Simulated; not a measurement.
## CrCl3: checking a spin model with pencil and paper

Given the computed couplings of CrCl3, work out by hand what they imply, and check the program's own numbers.

Program: an electronic-structure code. Level of theory: PBEsol with U = 3.5 eV on Cr d; plane-wave spin-polarised DFT, collinear, default PAW files, exchange couplings from one run's states. Results are calculated unless marked as measured.

In doubt: couplings from runs with rigid moments are approximate, which bears on exchange couplings and what follows from them.

## 1. The structure

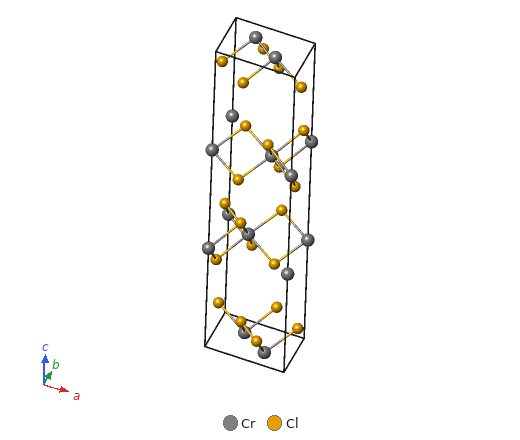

The cell as given, slightly off an axis (chromium grey, chlorine orange). This picture shows the conventional cell, with its axes. Bonds to atoms that aren't drawn are left out. Some periodic images of atoms are drawn too.

## 2. What the run gave

Input file input.yaml:

```yaml
crystal:
  lattice:
    - [2.9980550308, 1.7309278791, 5.9617363935]
    - [-2.9980550308, 1.7309278791, 5.9617363935]
    - [0.0, -3.4618557582, 5.9617363935]
  atoms:
    - { symbol: Cr, position: [0.33346941, 0.33346941, 0.33346941], spin: 2.8 }
    - { symbol: Cr, position: [0.66653059, 0.66653059, 0.66653059], spin: 2.8 }
    - { symbol: Cl, position: [0.7189922, 0.07437532, 0.43065408] }
    - { symbol: Cl, position: [0.92562468, 0.56934592, 0.2810078] }
    - { symbol: Cl, position: [0.07437532, 0.43065408, 0.7189922] }
    - { symbol: Cl, position: [0.56934592, 0.2810078, 0.92562468] }
    - { symbol: Cl, position: [0.2810078, 0.92562468, 0.56934592] }
    - { symbol: Cl, position: [0.43065408, 0.7189922, 0.07437532] }
magnetization:
  spin_polarized: true
kpoints:
  mp_grid: { grid: [6, 6, 6] }
  band_path:
    path:
      - [0.0, 0.0, 0.0]
      - [-0.5, -0.5, -0.5]
      - [-0.5, -0.222864704, -0.777135296]
      - [-0.222864704, 0.222864704, -0.5]
      - [0.0, 0.0, -0.5]
      - [0.0, 0.0, 0.0]
      - [0.0, 0.361432352, -0.361432352]
    npoints: 11
hamiltonian:
  xc: pbesol
  hubbard:
    sites: [{ species: Cr, l: d, u_eff: 3.5, starting_ns: occupation_matrices }]
    projectors: ortho-atomic
scf:
  occupations: { method: fermi_dirac, width: 0.1 }
  lower_state_search: "off"
output:
  write_bands: true
  eigenstates:
    nscf_kmesh: { grid: [6, 6, 6] }
    top_band: c52
    exchange_couplings: { magnetic: [{ species: Cr }] }
checkpoint:
  read: ground.run
```

Command:

```console
$ dft run input.yaml --threads 8 --pin off --max-ram 15360MiB --backend cpu --events-out ev --progress --plain --runs-dir out
```

Numbers of over 12 decimals in the logs are rounded to 6 here.

The log of the run:

```text
[...]
k-point 0 ↑: bands = [... 31 lower, 1.8919, 2.1220, 2.4891, 2.5652, 2.5652, 2.8043, 2.8043, 5.3928, ... 7 higher]
  k-point 1 ↑: bands = [... 31 lower, 1.9071, 2.1585, 2.4787, 2.5212, 2.5626, 2.7183, 2.8518, 5.3535, ... 7 higher]
  k-point 2 ↑: bands = [... 31 lower, 1.9786, 2.2648, 2.3447, 2.4451, 2.5781, 2.6764, 2.9303, 5.3087, ... 7 higher]
  k-point 39 ↓: bands = [... 31 lower, 2.4861, 7.0013, 7.0013, 7.2020, 7.2146, 7.2146, 7.2152, 7.5329, ... 7 higher]
Occupation matrices written to <dir>
[key lines of the parts left out:]
SCF converged after 12 iterations
Magnetization: 6.0000 μB (38.0000 up, 32.0000 down)
Free energy (F): -13068.061337 eV
Fermi energy:    4.076521 eV
```

Wall time 5.6 min (8 threads of Arm Neoverse N1, shared host); peak memory 2.2 GiB; 44 min of CPU time.

This run about the ferromagnetic state, at constrained moments, gave the couplings below. The convention is E = −Σ J_ij e_i·e_j over ordered pairs of unit vectors, so every pair counts twice and J > 0 favours parallel moments. The Cr atoms that carry the moments see the same couplings, so one of them stands for all; s is +1 for neighbours whose moment is parallel in this state and −1 for opposed ones.

```
distance (Å)  neighbours z   s  J (meV)
        3.46             3  +1     4.56
        5.96             1  +1   0.0192
        6.00             6  +1      0.2
```

Shells beyond 6.00 Å are left out: from this cut on the running sum stays, over the next shells, within 2.5 % of the sum out to 11.9 Å, so closeness to the program's value is partly built in; the exercise shows the formula.

## 3. The molecular field

Replace the neighbours of one spin by their thermal mean, ⟨e_j⟩ = s_j m ẑ. Since each pair enters the energy twice, the spin feels E = −h e_z with h = 2 J₀ m and J₀ = Σ z s J. A classical unit vector in this field has m = L(h/k_BT), and the Langevin function starts as L(x) ≈ x/3. A solution with m ≠ 0 first appears where 2 J₀/(3 k_BT) = 1.

| distance (Å) | z × s × J | term (meV) | running J₀ (meV) | 2 J₀/3k_B (K) |
| --- | --- | --- | --- | --- |
| 3.46 | 3 × (+1) × (4.56) | 13.7 | 13.7 | 106 |
| 5.96 | 1 × (+1) × (0.0192) | 0.0192 | 13.7 | 106 |
| 6.00 | 6 × (+1) × (0.2) | 1.20 | 14.9 | 115 |

With k_B = 0.08617 meV/K: T = 2 × 14.90 / (3 × 0.08617) = 115 K. The program, summing all shells, gives 116 K.

## 4. A check against total energies

The energy of a collinear order is −Σ z s J a spin, with the signs s of that order. Summed by program over every pair out to 11.9 Å, against the free energies of self-consistent runs at a smearing of 0.1 eV (meV a magnetic atom, above «ferro ++»; q in fractions of the reciprocal vectors of the smallest cell):

| typed order | from the couplings | self-consistent | largest moment (μB) |
| --- | --- | --- | --- |
| antiferro q=(0,0,1/2) +−+− | 10.7 | 9.65 | 2.81 |
| antiferro q=(0,1/2,1/2) +−−+ | 10.8 | 9.76 | 2.81 |
| antiferro q=(0,0,1/2) +−−+ | 20.1 | 17.9 | 2.80 |
| antiferro +− | 27.3 | 23.5 | 2.79 |
| antiferro q=(1/2,1/2,1/2) +−+− | 27.5 | 23.7 | 2.79 |

## 5. What came out

```yaml
j0_from_the_table: 14.9 meV
mean_field_temperature_by_hand: 115 K
mean_field_temperature_of_the_program: 116 K
```

The table gives J₀ = 14.9 meV and a mean-field temperature of 115 K, 0.90 % from the program's value. Summed by distance, the neighbours at 3.46 Å support the order most, with 13.7 meV. The couplings miss the energies of the other orders by up to 16 %; leaving out the last 1 Å of pairs moves the sums by under 0.01 meV. Fluctuations lower the estimate: 51.0 K by Tyablikov, against 116 K in mean field. The measured 15 K (Neel temperature, onset of (0,0,9/2) magnetic Bragg peak; “Gapless Dirac magnons in CrCl3” (2021, arxiv:2110.10771)) is not set against the computed temperatures: the state computed is of another kind than the measured one, or its couplings lead away from it.

What this leaves open: In sibling runs with other settings (the kind of rotation, the Hubbard U, the functional and Hund's J; 2 of 7 at rigid moments) the mean-field temperature, where this order stays the lowest by its couplings, runs from 57.2 to 135 K. This exercise is set only for crystals whose listed pairs give the program's mean-field value within 4 %, so that agreement is no test of the method. Temperatures are for classical spins of fixed length. The cell is a computed entry of a database, at its computed volume; whether it is the phase that this substance takes at low temperature was not checked, so the results belong to this structure alone. Left out of this account: 10 Monte Carlo runs that failed a check (kept pairs that miss the full mean field or do not join the spins in all directions, a cold end out of equilibrium, or a doubtful anisotropy). The program's own search for lower states was off in the run that this rests on.

[Logs and program files are shortened in this print: banners, set-up blocks, solver, clock and traceback lines can be left out without a mark of their own.]

[Logs are printed without paths, hosts, clocks, repeated set-up lines and the standing remarks that a program may print on its own settings, such as how far it seeks lower states.]

[Hosts, paths, dates, database ids (printed as entryN), source tags and the programs' standing remarks are cut or masked in the printed files.]

[Where a cell is said to come from a database of computed structures, the database is the Materials Project.]
